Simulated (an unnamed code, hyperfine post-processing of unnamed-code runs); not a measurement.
# Where the muon stops in BaNiF4

Aim: the sites at which an implanted muon comes to rest in BaNiF4, and what a muon-spin experiment would see there. The muon is a hydrogen atom in the runs.

Calculated with the unnamed code; DFT, PBE+U, plane-wave PAW, PAW set soft_2, collinear spin, scalar-relativistic.

**1. Starting point**

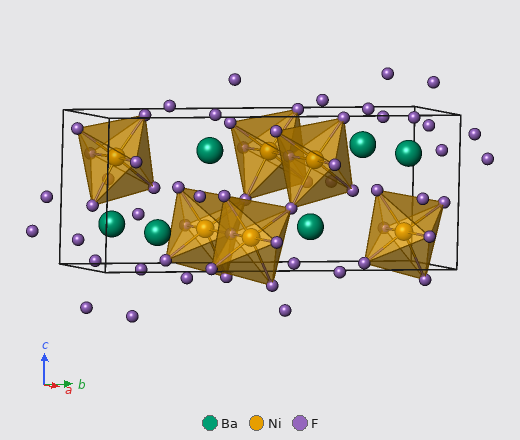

Start, viewed slightly off an axis; barium teal, nickel orange, fluorine purple. This picture shows the conventional cell, with its axes. Some periodic images of atoms are drawn too.

The magnetic order is assumed, not searched for: a collinear antiferromagnetic pattern that fits the cell.

**2. The host**

The host is run first, to get the moments from which the muon runs start.

File input.yaml:

```yaml
crystal:
  lattice:
    - [-4.1591, 0.0, 0.0]
    - [0.0, 0.0, -5.8078]
    - [-2.07955, -7.246, 0.0]
  atoms:
    - { symbol: Ba, position: [0.85419, 0.74417, 0.29162] }
    - { symbol: Ba, position: [0.14581, 0.24417, 0.70838] }
    - { symbol: Ni, position: [0.58784, 0.7805, 0.82432], spin: 2.0 }
    - { symbol: Ni, position: [0.41216, 0.2805, 0.17568], spin: -2.0 }
    - { symbol: F, position: [0.0798, 0.7853, 0.8404] }
    - { symbol: F, position: [0.9202, 0.2853, 0.1596] }
    - { symbol: F, position: [0.4757, 0.5939, 0.0486] }
    - { symbol: F, position: [0.5243, 0.0939, 0.9514] }
    - { symbol: F, position: [0.6671, 0.5107, 0.6658] }
    - { symbol: F, position: [0.3329, 0.0107, 0.3342] }
    - { symbol: F, position: [0.698, 0.9826, 0.604] }
    - { symbol: F, position: [0.302, 0.4826, 0.396] }
magnetization:
  spin_polarized: true
kpoints:
  mp_grid: { grid: [3, 2, 3] }
scf:
  lower_state_search: "off"
  occupations: { method: fermi_dirac, width: 0.05 }
hamiltonian:
  xc: pbe
  hubbard: [{ species: Ni, l: d, u_eff: 6 }]
output:
  efg:
    contact_densities: true
    quadrupole_moments_barn: { Ba: 0.236, Ni: 0.162 }
  forces: true
```

Started as:

```console
> dft run input.yaml --threads 4 --pin off --max-ram 8192MiB --backend cpu --events-out ev --progress --plain --runs-dir out
```

Numbers of over 12 decimals in the logs are rounded to 6 here.

The program printed:

```text
[...]
Ba: output.efg is read without spin–orbit coupling, which moves field gradients at and beside such atoms by some per cent and up to a factor of two; PAW files take it under magnetization.noncollinear and magnetization.spin_orbit
Engine: dft, aarch64-unknown-linux-gnu
Pseudopotentials: kind: paw
Pseudopotential: Ba, paw, valence charge 10, recommended cutoff 420 eV (normal), Ba.paw
Pseudopotential: Ni, paw, valence charge 18, recommended cutoff 420 eV (normal), Ni.paw
Pseudopotential: F, paw, valence charge 7, recommended cutoff 420 eV (normal), F.paw
Functional definition: PBE
  parameter kappa = 0.804
  parameter beta = 0.066725
  exchange = pbe_x(kappa = kappa, mu = beta*pi^2/3)
  correlation = pbe_c(beta = beta)
Crystal: 12 atoms, lattice volume = 175.029 Å³
[...]
atom   6  F     -0.00000000    -0.00782587    -0.04676875
  atom   7  F     -0.00000000    -0.32831967     0.05965497
  atom   8  F      0.00000000     0.32831474     0.05964829
  atom   9  F      0.00000000     0.25866860     0.31459730
  atom  10  F     -0.00000000    -0.25866642     0.31459361
  atom  11  F      0.00000000     0.21661670    -0.11640830
  atom  12  F     -0.00000000    -0.21661449    -0.11640674
  max |Σ_I F_I| component: 1.23e-5 eV/Å
--- PAW observables at the nuclei: V_zz in 10²¹ V/m², potentials from the cell's mean, atoms counted from 1 ---
[...]
atom   3  Ni V_zz =    +4.070429   η = 0.4101   by run symmetry: allowed   C_q = +15.9444 MHz
            electrostatic potential = -3565.812819 V   contact ρ = 130384.318054 e/Å³   contact ρ_s (e/Å³): all electrons -2.114461, valence +3.165604
  atom   4  Ni V_zz =    +4.070437   η = 0.4101   by run symmetry: allowed   C_q = +15.9445 MHz
            electrostatic potential = -3565.813397 V   contact ρ = 130384.317915 e/Å³   contact ρ_s (e/Å³): all electrons +2.114461, valence -3.165601
[...]
Occupation matrices written to <dir>
[key lines of the parts left out:]
SCF converged after 17 iterations
Magnetization: 0.0000 μB (56.0000 up, 56.0000 down)
Free energy (F): -30055.372906 eV
Fermi energy:    7.408208 eV
```

The job ended after 17 s (4 threads of Arm Neoverse V1, shared host; peak memory 0.71 GiB; 62 s of CPU time).

The magnetic ions carry 1.73 μB in their spheres.

The cell carries a net spin moment of 0.00 μB and an absolute one of 3.99 μB, so the moments cancel. Forces of up to 0.41 eV/Å remain, so this geometry is not at rest at this level.

**3. Start at (0.657, 0.298, 0.450), cell charge +1**

The muon is put into a void, 1.96 Å from the nearest atom. The cell has one electron fewer, as for a bare positive muon.

Changes to input.yaml since step 2:

```diff
@@ -8,4 +8,4 @@
     - { symbol: Ba, position: [0.14581, 0.24417, 0.70838] }
-    - { symbol: Ni, position: [0.58784, 0.7805, 0.82432], spin: 2.0 }
-    - { symbol: Ni, position: [0.41216, 0.2805, 0.17568], spin: -2.0 }
+    - { symbol: Ni, position: [0.58784, 0.7805, 0.82432], spin: 1.7 }
+    - { symbol: Ni, position: [0.41216, 0.2805, 0.17568], spin: -1.7 }
     - { symbol: F, position: [0.0798, 0.7853, 0.8404] }
@@ -18,6 +18,8 @@
     - { symbol: F, position: [0.302, 0.4826, 0.396] }
+    - { symbol: H, position: [0.65672, 0.29756, 0.45041] }
 magnetization:
   spin_polarized: true
+total_charge: 1
 kpoints:
-  mp_grid: { grid: [3, 2, 3] }
+  mp_grid: { grid: [3, 2, 2] }
 scf:
@@ -33 +35,5 @@
   forces: true
+# [... lines on directions and stored grids left out ...]
+relax:
+  f_tol: 0.03
+  max_steps: 35
```

The program printed:

```text
[...]
Crystal: 13 atoms, lattice volume = 175.029 Å³
Basis set: ecut = 420 eV, 3381 PW (Γ), exchange–correlation on 60×80×108 points (8 copies of the dense FFT grid, shifted against one another)
Bands: 71, of which v1, the nominal top of the filled ones, is band 56 counted from 1 (55 counted from 0)
Symmetry: 1 space group operations
[...]
k-points: 8 of 12 (time reversal used)
[...]
Starting moments: Σ|m| = 3.4 μB on 2 of 13 sites
Starting magnetic order: compensated ferrimagnet; no operation exchanges its spin sublattices
[...]
SCF iter   1: F=—  HF=-30122.875270 eV  |F-HF|=—  |Δ(HF+E_count)|=         —  Δρ=2.31e-1 (↑2.30e-1 ↓2.31e-1)  dr2=2.66e2  dr2_m=1.13e1  M=0.090 μB ∫|m|=0.241 μB  β_m=0.30  ethr=3.10e-3  ⟨swp⟩=8.6  Hψ=5467  notcnv=0  defer=87
[...]
SCF iter   5: F=—  HF=-30072.509371 eV  |F-HF|=—  |Δ(HF+E_count)|=    1.36e0  Δρ=1.11e-2 (↑1.05e-2 ↓1.11e-2)  dr2=7.63e-1  dr2_m=6.61e-2  M=0.000 μB ∫|m|=3.904 μB  β_m=0.30  ethr=2.87e-3  ⟨swp⟩=3.6  Hψ=2311  notcnv=0  defer=107
[...]
spin-set hold released at iteration 5 (site moments contracting): the magnetisation degrees of freedom join the quasi-Newton model from the next iteration; the mixer history was flushed
SCF iter   6: F=—  HF=-30073.511694 eV  |F-HF|=—  |Δ(HF+E_count)|=    1.00e0  Δρ=1.24e-2 (↑1.24e-2 ↓1.16e-2)  dr2=6.98e-1  dr2_m=1.07e-1  M=0.001 μB ∫|m|=3.961 μB  β_m=0.65  ethr=6.81e-4  ⟨swp⟩=3.0  Hψ=2234  notcnv=0  defer=112
[...]
SCF iter  15: F=-30074.771585 eV  HF=-30074.771596 eV  |F-HF|=1.12e-5  |Δ(HF+E_count)|=   3.47e-6  Δρ=3.31e-5 (↑3.30e-5 ↓3.31e-5)  dr2=2.09e-5  dr2_m=3.67e-7  M=0.000 μB ∫|m|=4.064 μB  ethr=2.01e-8  ⟨swp⟩=10.5  Hψ=9444  notcnv=0
SCF 1 converged in 15 iterations: F = -30074.771585 eV  dr2 = 2.09e-5
[...]
relax step   1: F+E_penalty+E_count = -30074.77158507 eV  Δ(F+E_penalty+E_count) = +0.000e0 eV  max|allowed force component| = 1.563e0 eV/Å  Δτ_max = 0.0000 Å  (15 SCF iters, dr2 threshold 2.25e-5 eV, accepted)
[...]
relax step   2: F+E_penalty+E_count = -30075.56967270 eV  Δ(F+E_penalty+E_count) = -7.981e-1 eV  max|allowed force component| = 1.297e0 eV/Å  Δτ_max = 0.1963 Å  (9 SCF iters, dr2 threshold 1.00e-4 eV, accepted)
[...]
relax step   5: F+E_penalty+E_count = -30076.85055905 eV  Δ(F+E_penalty+E_count) = +7.764e-1 eV  max|allowed force component| = 1.372e1 eV/Å  Δτ_max = 0.1951 Å  (8 SCF iters, dr2 threshold 1.00e-4 eV, rejected (line search))
[...]
relax step  10: F+E_penalty+E_count = -30078.61266907 eV  Δ(F+E_penalty+E_count) = -2.160e-1 eV  max|allowed force component| = 5.856e-1 eV/Å  Δτ_max = 0.1943 Å  (9 SCF iters, dr2 threshold 1.00e-4 eV, accepted)
[...]
relax step  15: F+E_penalty+E_count = -30078.87195745 eV  Δ(F+E_penalty+E_count) = -5.315e-4 eV  max|allowed force component| = 2.838e-2 eV/Å  Δτ_max = 0.0160 Å  (10 SCF iters, accepted)
NSCF: frozen V_eff on 8 k-points
[...]
SCF converged after 10 iterations
Magnetization: 0.0000 μB (56.0000 up, 56.0000 down)
Absolute magnetization: 3.9914 μB (∫|ρ↑−ρ↓|, with the PAW one-centre terms)
[...]
Per-site moments (μB) at R_I (Å): [(0.000235531, 1.063556), (-0.000202855, 1.074215), (1.739172, 0.804390), (-1.738552, 0.800998), (0.044350, 0.857964), (-0.044015, 0.855060), (0.00108276, 0.811052), (-0.00214181, 0.850823), (0.017524, 0.501029), (-0.028212, 0.800998), (0.028977, 0.804390), (-0.011343, 0.450003), (-0.000266539, 0.450003)]
Free energy (F): -30078.871957 eV
[...]
Internal energy: -30078.871957 eV  (E = F + TS)
E sigma→0 (E₀):  -30078.871957 eV
Fermi energy:    7.449387 eV
[...]
--- Forces (eV/Å), atoms counted from 1 ---
  atom   1  Ba    -0.00917829     0.02837771    -0.00883140
  atom   2  Ba     0.00522171    -0.02521641     0.01319656
  atom   3  Ni    -0.00270141    -0.02100409    -0.00133835
  atom   4  Ni     0.00067785     0.02472345     0.00535383
  atom   5  F      0.00207280     0.00766890     0.00177125
  atom   6  F      0.00017133    -0.00614842    -0.00300869
  atom   7  F      0.00083638    -0.01284940     0.01885615
  atom   8  F      0.00048564    -0.01131978    -0.01503885
  atom   9  F     -0.00313510     0.00493615    -0.00233999
  atom  10  F     -0.00609669    -0.00027645    -0.00268086
  atom  11  F      0.00577255     0.01266566    -0.00450920
  atom  12  F      0.01230356     0.00766500    -0.00490415
  atom  13  H     -0.00638081    -0.00925345     0.00337519
  max |Σ_I F_I| component: 9.85e-5 eV/Å
[...]
atom   3  Ni V_zz =    -5.587368   η = 0.1419   by run symmetry: allowed   C_q = -21.8865 MHz
[...]
atom   4  Ni V_zz =    -5.916405   η = 0.5414   by run symmetry: allowed   C_q = -23.1754 MHz
[...]
--- Band table (eV; the first three rows and the last of 16) ---
[...]
Occupation matrices written to <dir>
--- Relaxed structure (15 steps of the walk, 14 accepted, 0 SCFs on fresh bases) ---
  F+E_penalty+E_count = -30078.87195745 eV   max|allowed force component| = 2.838e-2 eV/Å
  atoms:
    - { symbol: Ba, position: [0.904897, 0.799196, 0.235304] }
    - { symbol: Ba, position: [0.121290, 0.180378, 0.715800] }
    - { symbol: Ni, position: [0.591498, 0.740466, 0.811007] }
    - { symbol: Ni, position: [0.431793, 0.280104, 0.178586] }
    - { symbol: F, position: [0.082741, 0.739452, 0.830710] }
    - { symbol: F, position: [0.936989, 0.279792, 0.163617] }
    - { symbol: F, position: [0.487203, 0.577759, 0.048813] }
    - { symbol: F, position: [0.520498, 0.051766, 0.960874] }
    - { symbol: F, position: [0.659909, 0.466982, 0.631119] }
    - { symbol: F, position: [0.337860, 0.026210, 0.352907] }
    - { symbol: F, position: [0.695089, 0.941334, 0.595372] }
    - { symbol: F, position: [0.369066, 0.510956, 0.414049] }
    - { symbol: H, position: [0.517888, 0.497506, 0.512253] }
```

The job ended after 3 min (4 threads; peak memory 0.8 GiB; 12 min of CPU time).

Step by step:

| step | energy less that of the first step (eV) | largest force component (eV/Å) |
| --- | --- | --- |
| 1 | 0.0000 | 1.5635 |
| 2 | -0.7981 | 1.2974 |
| 3 | -1.7165 | 2.2689 |
| 4 | -2.8554 | 2.4548 |
| 5 | -2.0790 | 13.7162 |
| 6 | -3.1699 | 1.7139 |
| 7 | -3.3207 | 0.6903 |
| 8 | -3.4476 | 0.6508 |
| 9 | -3.6251 | 0.8892 |
| 10 | -3.8411 | 0.5856 |
| 11 | -4.0156 | 0.4108 |
| 12 | -4.0775 | 0.2739 |
| 13 | -4.0986 | 0.0857 |
| 14 | -4.0998 | 0.0701 |
| 15 | -4.1004 | 0.0284 |

Relaxation step 5 was tried and not accepted.

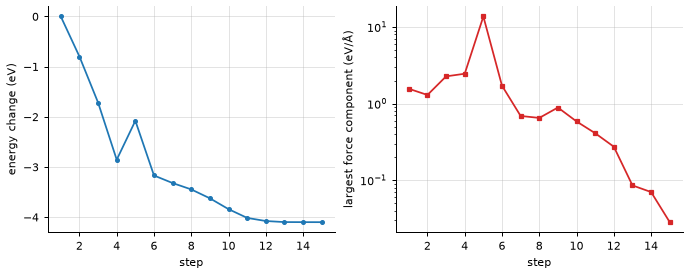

Energy and largest force along the relaxation.

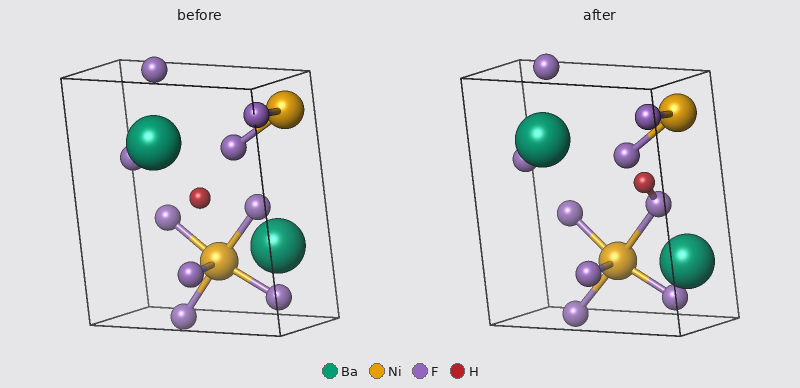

The structure before and after the relaxation, drawn at the same scale.

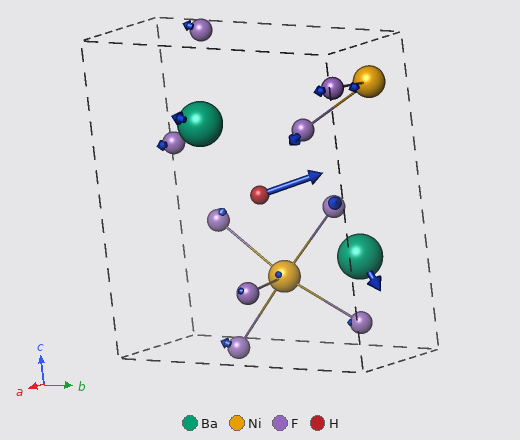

Displacements in the relaxation, scaled; the longest in the cell stands for 1.32 Å. Some periodic images of atoms are drawn too.

The atoms that moved most (Å):

| atom | dx | dy | dz | length |
| --- | --- | --- | --- | --- |
| H13 | 0.449 | -0.448 | -1.161 | 1.323 |
| Ba1 | -0.094 | 0.408 | -0.320 | 0.527 |
| Ba2 | 0.087 | -0.054 | 0.370 | 0.384 |
| F12 | -0.316 | -0.131 | -0.165 | 0.380 |
| F9 | 0.102 | 0.251 | 0.254 | 0.372 |
| F5 | 0.008 | 0.070 | 0.266 | 0.275 |
| F8 | -0.004 | -0.069 | 0.245 | 0.254 |
| Ni3 | 0.012 | 0.096 | 0.233 | 0.252 |

Final coordinates:

```
Ba Ni F H
1.0
    -4.15910    0.00000    0.00000
     0.00000    0.00000   -5.80780
    -2.07955   -7.24600    0.00000
Ba Ni F H
2 2 8 1
Direct
  0.90490 0.79920 0.23530
  0.12129 0.18038 0.71580
  0.59150 0.74047 0.81101
  0.43179 0.28010 0.17859
  0.08274 0.73945 0.83071
  0.93699 0.27979 0.16362
  0.48720 0.57776 0.04881
  0.52050 0.05177 0.96087
  0.65991 0.46698 0.63112
  0.33786 0.02621 0.35291
  0.69509 0.94133 0.59537
  0.36907 0.51096 0.41405
  0.51789 0.49751 0.51225
```

Nearest to the muon at the end: F 1.09 Å, F 1.21 Å, Ba 2.66 Å, Ni 2.75 Å, F 2.80 Å, Ba 2.86 Å. Contact field -0.014 T.

Local field by direction of the up moments, on the Cartesian axes of the input's lattice (dipolar tensor of the spin density, contact field, Lorentz field 0.000 T):

| moments along | dipolar field (T) | \|B\| (T) | precession (MHz) |
| --- | --- | --- | --- |
| x | -0.012, 0.008, 0.009 | 0.029 | 3.9 |
| y | 0.008, -0.011, 0.023 | 0.035 | 4.7 |
| z | 0.009, 0.023, 0.023 | 0.026 | 3.5 |

The relaxation ends 315 meV an atom lower, with a largest force component of 0.028 eV/Å.

**4. Start at (-0.222, 0.690, 0.945), cell charge +1**

The muon is put 1.40 Å from its nearest atom, a rough guess at a bonding site. The cell has one electron fewer, as for a bare positive muon.

Changes to input.yaml since step 3:

```diff
@@ -18,3 +18,3 @@
     - { symbol: F, position: [0.302, 0.4826, 0.396] }
-    - { symbol: H, position: [0.65672, 0.29756, 0.45041] }
+    - { symbol: H, position: [-0.22225, 0.6896, 0.9445] }
 magnetization:
```

The program printed:

```text
[...]
Crystal: 13 atoms, lattice volume = 175.029 Å³
Basis set: ecut = 420 eV, 3381 PW (Γ), exchange–correlation on 60×80×108 points (8 copies of the dense FFT grid, shifted against one another)
Bands: 71, of which v1, the nominal top of the filled ones, is band 56 counted from 1 (55 counted from 0)
[... 1 set-up line as in the run before ...]
[...]
k-points: 8 of 12 (time reversal used)
[...]
Starting moments: Σ|m| = 3.4 μB on 2 of 13 sites
[...]
SCF iter   1: F=—  HF=-30124.330418 eV  |F-HF|=—  |Δ(HF+E_count)|=         —  Δρ=2.32e-1 (↑2.32e-1 ↓2.29e-1)  dr2=2.72e2  dr2_m=1.12e1  M=-0.247 μB ∫|m|=0.355 μB  β_m=0.30  ethr=3.10e-3  ⟨swp⟩=8.8  Hψ=5494  notcnv=0  defer=101
[...]
--- Band table (eV; the first three rows and the last of 16) ---
[...]
Occupation matrices written to <dir>
--- Relaxed structure (8 steps of the walk, 7 accepted, 0 SCFs on fresh bases) ---
  F+E_penalty+E_count = -30078.06187055 eV   max|allowed force component| = 2.398e-2 eV/Å
  atoms:
    - { symbol: Ba, position: [0.850729, 0.745614, 0.317463] }
    - { symbol: Ba, position: [0.133604, 0.258105, 0.694832] }
    - { symbol: Ni, position: [0.544782, 0.803475, 0.808521] }
    - { symbol: Ni, position: [0.418592, 0.269088, 0.177833] }
    - { symbol: F, position: [0.043539, 0.743505, 0.864329] }
    - { symbol: F, position: [0.937046, 0.304401, 0.146922] }
    - { symbol: F, position: [0.550450, 0.596932, 0.032728] }
    - { symbol: F, position: [0.517345, 0.093803, 0.943482] }
    - { symbol: F, position: [0.653011, 0.531412, 0.656489] }
    - { symbol: F, position: [0.328956, 0.00650475, 0.344835] }
    - { symbol: F, position: [0.678010, 1.007729, 0.599516] }
    - { symbol: F, position: [0.308247, 0.485078, 0.389276] }
    - { symbol: H, position: [-0.186561, 0.638295, 0.968276] }
[key lines of the parts left out:]
SCF converged after 11 iterations
Magnetization: 0.0000 μB (56.0000 up, 56.0000 down)
Free energy (F): -30078.061871 eV
Fermi energy:    7.256851 eV
```

It took 1.8 min on 4 threads; peak memory 0.8 GiB.

The steps of the relaxation:

| step | energy less that of the first step (eV) | largest force component (eV/Å) |
| --- | --- | --- |
| 1 | 0.0000 | 3.6570 |
| 2 | -0.9056 | 2.1839 |
| 3 | -2.0026 | 0.9800 |
| 4 | -2.1892 | 0.4122 |
| 5 | -2.1574 | 0.5311 |
| 6 | -2.2302 | 0.1120 |
| 7 | -2.2348 | 0.0467 |
| 8 | -2.2358 | 0.0240 |

Relaxation step 5 was tried and not accepted.

The atoms that moved most (Å):

| atom | dx | dy | dz | length |
| --- | --- | --- | --- | --- |
| H13 | -0.198 | -0.172 | 0.298 | 0.397 |
| F5 | 0.101 | -0.173 | 0.243 | 0.315 |
| F7 | -0.278 | 0.115 | -0.018 | 0.301 |
| Ni3 | 0.212 | 0.114 | -0.133 | 0.275 |
| Ba1 | -0.039 | -0.187 | -0.008 | 0.192 |
| F11 | 0.092 | 0.032 | -0.146 | 0.176 |
| F9 | 0.078 | 0.067 | -0.120 | 0.158 |
| F6 | -0.044 | 0.092 | -0.111 | 0.151 |

The relaxed structure:

```
Ba Ni F H
1.0
    -4.15910    0.00000    0.00000
     0.00000    0.00000   -5.80780
    -2.07955   -7.24600    0.00000
Ba Ni F H
2 2 8 1
Direct
  0.85073 0.74561 0.31746
  0.13360 0.25810 0.69483
  0.54478 0.80347 0.80852
  0.41859 0.26909 0.17783
  0.04354 0.74351 0.86433
  0.93705 0.30440 0.14692
  0.55045 0.59693 0.03273
  0.51734 0.09380 0.94348
  0.65301 0.53141 0.65649
  0.32896 0.00650 0.34483
  0.67801 0.00773 0.59952
  0.30825 0.48508 0.38928
  0.81344 0.63829 0.96828
```

Nearest to the muon at the end: F 1.09 Å, F 1.22 Å, Ni 2.09 Å, F 2.49 Å, F 2.69 Å, Ba 2.75 Å. Contact field 0.025 T.

Local field by direction of the up moments, on the Cartesian axes of the input's lattice (dipolar tensor of the spin density, contact field, Lorentz field 0.000 T):

| moments along | dipolar field (T) | \|B\| (T) | precession (MHz) |
| --- | --- | --- | --- |
| x | 0.187, 0.166, -0.145 | 0.305 | 41.4 |
| y | 0.166, -0.011, -0.109 | 0.199 | 27.0 |
| z | -0.145, -0.109, -0.176 | 0.237 | 32.1 |

The relaxation ends 172 meV an atom lower, with a largest force component of 0.024 eV/Å.

**5. The sites together**

| start | cell charge | energy above the lowest of this charge (eV) | nearest atoms (Å) | contact field (T) | precession, moments along x, y, z (MHz) |
| --- | --- | --- | --- | --- | --- |
| 1 | +1 | 0.00 | F 1.09, F 1.21 | -0.014 | 3.9, 4.7, 3.5 |
| 2 | +1 | 0.81 | F 1.09, F 1.22 | 0.025 | 41.4, 27.0, 32.1 |

**6. Summary of results**

```
lowest site found : F 1.09, F 1.21 Å; precession 3.9, 4.7, 3.5 MHz for moments along x, y, z
```

What this shows: The positive muon sits between two fluorines, the F–μ–F state. With the assumed pattern its spin would precess in zero field at 4, 5 or 4 MHz for moments along x, y or z. The field hangs on the pattern, which need not be the crystal's real order. Only a few starting points were tried, so a lower site may exist. The muon is held at rest: its zero-point motion, several tenths of an eV, can reorder sites and changes contact couplings. A charged cell sits in a uniform background, and the muon's images lie only 4.2 Å apart, which can shift site energies by tenths of an eV.

[Logs are printed without paths, hosts, clocks, repeated set-up lines and the standing remarks that a program may print on its own settings, such as how far it seeks lower states.]

[Hosts, paths, dates, database ids (printed as entryN), source tags and the programs' standing remarks are cut or masked in the printed files.]
